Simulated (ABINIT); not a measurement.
# Run report: GdO, hubbard response calculation (part 1 of 3)

GdO (F-43m, 2 atoms in the cell), computed with Kohn-Sham DFT of a periodic cell, PBE, DFT+U, unnamed-code PAW PBE default generated set, frozen core, spin-polarised (ABINIT 10.8.3).

The structure derives from an entry of the Crystallography Open Database.

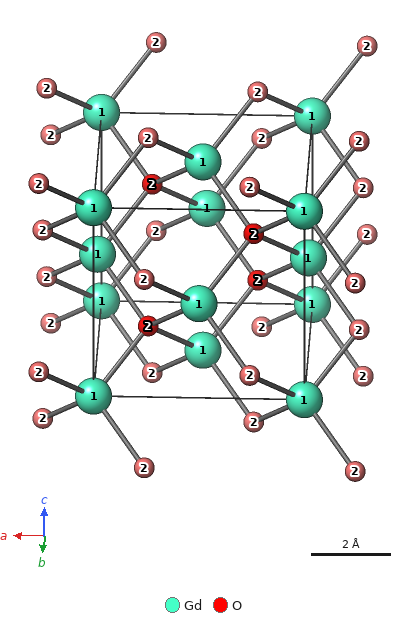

*The input geometry (ball-and-stick view of the cell 4 times as large as that of the calculation, set on its symmetry axes, seen at an oblique angle; neighbours outside the cell are drawn fainter; atoms are numbered from 1 in the order of the input). An atom can appear more than once, as a periodic image.*

Near neighbours in the periodic cell (some may lie outside the picture): Gd has 4 O at 2.34 Å; O has 4 Gd at 2.34 Å.

**Input file**
```
# Datasets
ndtset 2

# Pseudopotentials
pp_dirpath "./"
pseudos "Gd.GGA_PBE-dft.xml, O.GGA_PBE-dft.xml"

# Structure
structure "poscar:POSCAR"
natom 2

# Plane-wave basis
ecut 16.0
pawecutdg 32.0
pawxcdev 0

# k points
kptopt 2
ngkpt 4 4 4
nshiftk 1
shiftk 0.0 0.0 0.0

# Exchange and correlation
ixc 11

# Bands and occupations
nband 21
occopt 3
tsmear 0.05 eV

# Spin
nsppol 2
spinat
     0.0000000000     0.0000000000     7.0000000000
     0.0000000000     0.0000000000     0.0000000000
nsym 1

# DFT+U
usepawu 1
lpawu 3 -1
upawu 0.0 0.0 eV
jpawu 0.0 0.0 eV
dmatpuopt 2

# SCF cycle
nstep 120
tolvrs 1.0e-9

# Output
prteig 0
prtebands 0
prtden 0
prtwf 0

# Linear response
irdwfk 1
macro_uj 4
pawujat 1
pawujv1 -0.1 eV
pawujv2 0.1 eV
```

**File POSCAR**
```
GdO
1.0
    0.0000000000      2.7000000000      2.7000000000
    2.7000000000      0.0000000000      2.7000000000
    2.7000000000      2.7000000000      0.0000000000
Gd O
1 1
Direct
    0.0000000000      0.0000000000      0.0000000000  Gd
    0.7500000000      0.7500000000      0.7500000000  O
```

**File gs.abi**
```
# Pseudopotentials
pp_dirpath "./"
pseudos "Gd.GGA_PBE-dft.xml, O.GGA_PBE-dft.xml"

# Structure
structure "poscar:POSCAR"
natom 2

# Plane-wave basis
ecut 16.0
pawecutdg 32.0
pawxcdev 0

# k points
kptopt 2
ngkpt 4 4 4
nshiftk 1
shiftk 0.0 0.0 0.0

# Exchange and correlation
ixc 11

# Bands and occupations
nband 21
occopt 3
tsmear 0.05 eV

# Spin
nsppol 2
spinat
     0.0000000000     0.0000000000     7.0000000000
     0.0000000000     0.0000000000     0.0000000000
nsym 1

# DFT+U
usepawu 1
lpawu 3 -1
upawu 0.0 0.0 eV
jpawu 0.0 0.0 eV
dmatpuopt 2

# SCF cycle
nstep 120
tolvrs 1.0e-9

# Output
prteig 0
prtebands 0
prtden 0
```

Hardware: 1 thread of Intel Xeon (Granite Rapids), 128 GiB of memory available, shared host.

Launched with:
```bash
abinit gs.abi > log 2>&1
ln -s gso_WFK runi_DS1_WFK
ln -s gso_WFK runi_DS2_WFK
abinit run.abi > log 2>&1
lruj runo_DS1_LRUJ.nc runo_DS2_LRUJ.nc > lruj.log 2>&1
```

**Output**
```
.Version 10.8.3 of ABINIT
 DATASET    1 : space group P1 (#  1); Bravais aP (primitive triclinic)
================================================================================
 Values of the parameters that define the memory need for DATASET  1.
     intxc =       0    ionmov =       0      iscf =      17    lmnmax =      40
     lnmax =      10     mgfft =      27  mpssoang =       4    mqgrid =    3001
     natom =       2  nloc_mem =       2    nspden =       2   nspinor =       1
    nsppol =       2      nsym =       1    n1xccc =       1    ntypat =       2
    occopt =       3   xclevel =       2
       mpw =         833          nfft =       19683          nkpt =          36
 PAW method is used; the additional fine FFT grid is defined by:
   mgfftf=        40    nfftf =     64000
================================================================================
================================================================================

 DATASET    2 : space group P1 (#  1); Bravais aP (primitive triclinic)
================================================================================
 Values of the parameters that define the memory need for DATASET  2.
     intxc =       0    ionmov =       0      iscf =      17    lmnmax =      40
     lnmax =      10     mgfft =      27  mpssoang =       4    mqgrid =    3001
     natom =       2  nloc_mem =       2    nspden =       2   nspinor =       1
    nsppol =       2      nsym =       1    n1xccc =       1    ntypat =       2
    occopt =       3   xclevel =       2
       mpw =         833          nfft =       19683          nkpt =          36
 PAW method is used; the additional fine FFT grid is defined by:
   mgfftf=        40    nfftf =     64000
================================================================================
================================================================================

--------------------------------------------------------------------------------
------------- Echo of variables that govern the present computation ------------
--------------------------------------------------------------------------------
 -outvars: echo values of preprocessed input variables --------
            acell      1.0000000000E+00  1.0000000000E+00  1.0000000000E+00 Bohr
              amu      1.57250000E+02  1.59994000E+01
         atvshift1      -0.00367   -0.00367   -0.00367   -0.00367   -0.00367
                        -0.00367   -0.00367    0.00367    0.00367    0.00367
                         0.00367    0.00367    0.00367    0.00367    0.00000
                         0.00000    0.00000    0.00000    0.00000    0.00000
                         0.00000    0.00000    0.00000    0.00000    0.00000
                         0.00000    0.00000    0.00000
         atvshift2       0.00367    0.00367    0.00367    0.00367    0.00367
                         0.00367    0.00367   -0.00367   -0.00367   -0.00367
                        -0.00367   -0.00367   -0.00367   -0.00367    0.00000
                         0.00000    0.00000    0.00000    0.00000    0.00000
                         0.00000    0.00000    0.00000    0.00000    0.00000
                         0.00000    0.00000    0.00000
           diemix      4.50000000E-01
             ecut      1.60000000E+01 Hartree
           irdwfk           1
              ixc          11
           jdtset        1    2
           kptopt           2
         kptrlatt        4    0    0      0    4    0      0    0    4
          kptrlen      2.88627442E+01
            lpawu           3      -1
         macro_uj        4
            natom           2
            nband          21
        natvshift        7
           ndtset           2
            ngfft          27      27      27
          ngfftdg          40      40      40
             nkpt          36
           nspden           2
           nsppol           2
            nstep         120
             nsym           1
           ntypat           2
           occopt           3
        pawecutdg      3.20000000E+01 Hartree
           pawujv1    -3.6749322176E-03 Hartree
           pawujv2     3.6749322176E-03 Hartree
         pawxcdev           0
           prtden           0
        prtebands           0
           prteig           0
            prtwf           0
            rprim      0.0000000000E+00  5.1022605400E+00  5.1022605400E+00
                       5.1022605400E+00  0.0000000000E+00  5.1022605400E+00
                       5.1022605400E+00  5.1022605400E+00  0.0000000000E+00
          spgroup           1
           spinat      0.0000000000E+00  0.0000000000E+00  7.0000000000E+00
                       0.0000000000E+00  0.0000000000E+00  0.0000000000E+00
           tolvrs      1.00000000E-09
           tsmear      1.83746611E-03 Hartree
            typat      1  2
          usepawu           1
           useylm           1
           xangst      0.0000000000E+00  0.0000000000E+00  0.0000000000E+00
                       4.0500000000E+00  4.0500000000E+00  4.0500000000E+00
            xcart      0.0000000000E+00  0.0000000000E+00  0.0000000000E+00
                       7.6533908099E+00  7.6533908099E+00  7.6533908099E+00
             xred      0.0000000000E+00  0.0000000000E+00  0.0000000000E+00
                       7.5000000000E-01  7.5000000000E-01  7.5000000000E-01
            znucl       64.00000    8.00000

================================================================================

 chkinp: Checking input parameters for consistency, jdtset=   1.

 chkinp: Checking input parameters for consistency, jdtset=   2.

================================================================================
== DATASET  1 ==================================================================

--- !DatasetInfo
iteration_state: {dtset: 1, }
dimensions: {natom: 2, nkpt: 36, mband: 21, nsppol: 2, nspinor: 1, nspden: 2, mpw: 833, }
cutoff_energies: {ecut:  16.0, pawecutdg:  32.0, }
electrons: {nelect:   2.40000000E+01, charge:   0.00000000E+00, occopt:   3.00000000E+00, tsmear:   1.83746611E-03, }
meta: {optdriver: 0, ionmov: 0, optcell: 0, iscf: 17, paral_kgb: 0, }
...

 Exchange-correlation functional for the present dataset will be:
  GGA: Perdew-Burke-Ernzerhof functional - ixc=11
  J.P.Perdew, K.Burke, M.Ernzerhof, PRL 77, 3865 (1996)

 Real(R)+Recip(G) space primitive vectors, cartesian coordinates (Bohr,Bohr^-1):
 R(1)=  0.0000000  5.1022605  5.1022605  G(1)= -0.0979958  0.0979958  0.0979958
 R(2)=  5.1022605  0.0000000  5.1022605  G(2)=  0.0979958 -0.0979958  0.0979958
 R(3)=  5.1022605  5.1022605  0.0000000  G(3)=  0.0979958  0.0979958 -0.0979958
 Unit cell volume ucvol=  2.6565494E+02 bohr^3
 Angles (23,13,12)=  6.00000000E+01  6.00000000E+01  6.00000000E+01 degrees

 Coarse grid specifications (used for wave-functions):

 getcut: wavevector=  0.0000  0.0000  0.0000  ngfft=  27  27  27
         ecut(hartree)=     16.000   => boxcut(ratio)=   2.00407

 Fine grid specifications (used for densities):

 getcut: wavevector=  0.0000  0.0000  0.0000  ngfft=  40  40  40
         ecut(hartree)=     32.000   => boxcut(ratio)=   2.17692

--- Pseudopotential description ------------------------------------------------
- pspini: atom type   1  psp file is ./Gd.GGA_PBE-dft.xml
 Pseudopotential format is: paw10
 basis_size (lnmax)= 10 (lmn_size= 40), orbitals=   0   0   0   1   1   2   2   3   3   3
 Spheres core radius: rc_sph= 2.63805767
 Shapefunction is NUMERIC type: directly read from atomic data file
 Radius for shape functions =  2.63805767
 Compensation charge density is not taken into account in XC energy/potential

- pspini: atom type   2  psp file is ./O.GGA_PBE-dft.xml
 Pseudopotential format is: paw10
 basis_size (lnmax)=  5 (lmn_size= 13), orbitals=   0   0   1   1   2
 Spheres core radius: rc_sph= 1.79523982
 Shapefunction is NUMERIC type: directly read from atomic data file
 Radius for shape functions =  1.79523982
 Compensation charge density is not taken into account in XC energy/potential

   1.41064959E+03                                ecore*ucvol(ha*bohr**3)
--------------------------------------------------------------------------------

-inwffil : will read wavefunctions from disk file runi_DS1_WFK

 ******************************************
 DFT+U Method used: FLL
 ******************************************

================================================================================

--- !BeginCycle
iteration_state: {dtset: 1, }
solver: {iscf: 17, nstep: 120, nline: 4, wfoptalg: 10, }
tolerances: {tolvrs: 1.00E-09, }
...

     iter   Etot(hartree)      deltaE(h)  residm     nres2   difmagsph maxmagsph
 ETOT  1  -128.91386462589    -1.289E+02 6.529E-05 2.125E-02 7.106E+00 7.106E+00
 ETOT  2  -128.91386283917     1.787E-06 9.290E-05 1.521E-02 2.876E-02 7.077E+00
 ETOT  3  -128.91384399210     1.885E-05 1.133E-04 3.874E-03 2.384E-02 7.101E+00
 ETOT  4  -128.91384214581     1.846E-06 1.100E-04 3.216E-03 9.681E-03 7.092E+00
 ETOT  5  -128.91384102909     1.117E-06 1.741E-05 2.607E-04 2.982E-03 7.095E+00
 ETOT  6  -128.91384237099    -1.342E-06 7.141E-05 3.706E-05 7.271E-04 7.094E+00
 ETOT  7  -128.91384262552    -2.545E-07 1.840E-05 7.150E-05 1.333E-03 7.095E+00
 ETOT  8  -128.91384284458    -2.191E-07 7.378E-05 2.727E-06 8.148E-04 7.095E+00
 ETOT  9  -128.91384288919    -4.461E-08 2.023E-05 3.402E-06 7.163E-05 7.095E+00
 ETOT 10  -128.91384290950    -2.031E-08 7.069E-05 4.745E-07 2.536E-04 7.095E+00
 ETOT 11  -128.91384291384    -4.348E-09 1.947E-05 9.870E-08 1.039E-04 7.095E+00
 ETOT 12  -128.91384291601    -2.163E-09 6.755E-05 3.798E-08 3.059E-05 7.095E+00
 ETOT 13  -128.91384291619    -1.789E-10 1.863E-05 1.013E-08 2.622E-05 7.095E+00
 ETOT 14  -128.91384291622    -3.283E-11 6.418E-05 2.274E-09 6.619E-06 7.095E+00
 ETOT 15  -128.91384291626    -4.027E-11 1.773E-05 4.750E-09 1.034E-05 7.095E+00
 ETOT 16  -128.91384291627    -1.177E-11 6.078E-05 7.827E-10 1.526E-06 7.095E+00

 At SCF step   16       nres2   =  7.83E-10 < tolvrs=  1.00E-09 =>converged.

 Cartesian components of stress tensor (hartree/bohr^3)
  sigma(1 1)=  2.43697190E-05  sigma(3 2)=  2.95243004E-10
  sigma(2 2)=  2.43697468E-05  sigma(3 1)=  2.46582051E-12
  sigma(3 3)=  2.43697402E-05  sigma(2 1)= -1.51050278E-11

--- !ResultsGS
iteration_state: {dtset: 1, }
comment   : Summary of ground state results
lattice_vectors:
- [  0.0000000,   5.1022605,   5.1022605, ]
- [  5.1022605,   0.0000000,   5.1022605, ]
- [  5.1022605,   5.1022605,   0.0000000, ]
lattice_lengths: [   7.21569,    7.21569,    7.21569, ]
lattice_angles: [ 60.000,  60.000,  60.000, ] # degrees, (23, 13, 12)
lattice_volume:   2.6565494E+02
convergence: {deltae: -1.177E-11, res2:  7.827E-10, residm:  6.078E-05, diffor: null, }
etotal    :  -1.28913843E+02
entropy   :   0.00000000E+00
fermie    :   2.35770717E-01
cartesian_stress_tensor: # hartree/bohr^3
- [  2.43697190E-05,  -1.51050278E-11,   2.46582051E-12, ]
- [ -1.51050278E-11,   2.43697468E-05,   2.95243004E-10, ]
- [  2.46582051E-12,   2.95243004E-10,   2.43697402E-05, ]
pressure_GPa:  -7.1698E-01
xred      :
- [  0.0000E+00,   0.0000E+00,   0.0000E+00, Gd]
- [  7.5000E-01,   7.5000E-01,   7.5000E-01,  O]
cartesian_forces: # hartree/bohr
- [ -3.84727379E-08,  -4.74408901E-08,  -3.92005637E-08, ]
- [  3.84727379E-08,   4.74408901E-08,   3.92005637E-08, ]
force_length_stats: {min:   7.25773643E-08, max:   7.25773643E-08, mean:   7.25773643E-08, }
...

 Integrated electronic and magnetization densities in atomic spheres:
 ------------------------------------------------------------------------------------------------------------
 Radius=ratsph(iatom), smearing ratsm=  0.0000. Diff(up-dn)=approximate z local magnetic moment.
    Atom    Radius    up_density   dn_density  Total(up+dn)  Diff(up-dn)
    1 Gd   2.63806    11.426000     4.331320     15.757319     7.094680
    2  O   1.79524     2.844597     2.850204      5.694800    -0.005607
 ------------------------------------------------------------------------------------------------------------
  Sum:                14.270597     7.181523     21.452120     7.089073
 Total magnetization (from the atomic spheres):                7.089073
 Total magnetization (exact up - dn):                          7.610587

 ---------- DFT+U DATA ---------------------------------------------------

 ====== For Atom     1, occupations for correlated orbitals. lpawu =   3

 Atom   1. Occ. for lpawu and for spin  1 =   6.94454
 Atom   1. Occ. for lpawu and for spin  2 =   0.15936
 => On atom   1,  local Mag. for lpawu is       -6.785177

 == Occupation matrix for correlated orbitals:

 Occupation matrix for spin  1
     0.99155    0.00000   -0.00044   -0.00000   -0.00000    0.00000   -0.00000
     0.00000    0.99458    0.00000   -0.00000    0.00000    0.00000   -0.00000
    -0.00044    0.00000    0.99177   -0.00000   -0.00000    0.00000    0.00000
    -0.00000   -0.00000   -0.00000    0.99121    0.00000    0.00000    0.00000
    -0.00000    0.00000   -0.00000    0.00000    0.99177    0.00000    0.00044
     0.00000    0.00000    0.00000    0.00000    0.00000    0.99211    0.00000
    -0.00000   -0.00000    0.00000    0.00000    0.00044    0.00000    0.99155

 Occupation matrix for spin  2
     0.00838   -0.00000    0.00101   -0.00000    0.00000    0.00000   -0.00000
    -0.00000    0.11063    0.00000    0.00000    0.00000    0.00000    0.00000
     0.00101    0.00000    0.00786   -0.00000    0.00000    0.00000   -0.00000
    -0.00000    0.00000   -0.00000    0.00917    0.00000    0.00000    0.00000
     0.00000    0.00000    0.00000    0.00000    0.00786    0.00000   -0.00101
     0.00000    0.00000    0.00000    0.00000    0.00000    0.00708    0.00000
    -0.00000    0.00000   -0.00000    0.00000   -0.00101    0.00000    0.00838

 ---------- calculate U, (J) start ----------

 All pawujat  ok and equal to   1
 macro_uj=4 and nspden=2, Hunds J determination -- L. MacEnulty August 2021

*********************************************************************
************************  Linear Response J  ************************

 Info printed for perturbed atom:    1

  Perturbations         Magnetizations
 --------------- -----------------------------
    beta  [eV]     Unscreened      Screened
 --------------- -----------------------------
   0.0000000000   6.7645824356   6.7645824356
  -0.1000000000   6.7786633665   6.7851736403

                    Scalar response functions:
                    Chi0 [eV^-1]:     -0.31291
                    Chi [eV^-1]:      -0.20591

 The scalar J from the two-point regression scheme is  -1.66063 eV.
*********************************************************************
*********************************************************************
Note: For more reliable linear regressions of the response
matrices, it is advised that you have more than two points.
See the LRUJ protocol for more information.

 URES      ii    nat       r_max    U(J)[eV]   U_ASA[eV]   U_inf[eV]
 URES       1      1     0.00000    -0.41516    -0.40922    -0.40303
 URES       2      8    10.20450    -1.45561    -1.43478    -1.41308
 URES       3     27    12.49790    -1.59920    -1.57631    -1.55248
 URES       4     64    20.40900    -1.63469    -1.61129    -1.58693
 URES       5    125    21.64710    -1.64735    -1.62377    -1.59921
 URES       6    216    30.61360    -1.65294    -1.62928    -1.60465

 ---------- calculate U, (J) end --------------
```

Run time: the ABINIT run behind this (2 atoms in its input) needed 5 min of wall time on one thread of Intel Xeon 6975P-C (Granite Rapids). The machine was shared, so the time is rough.
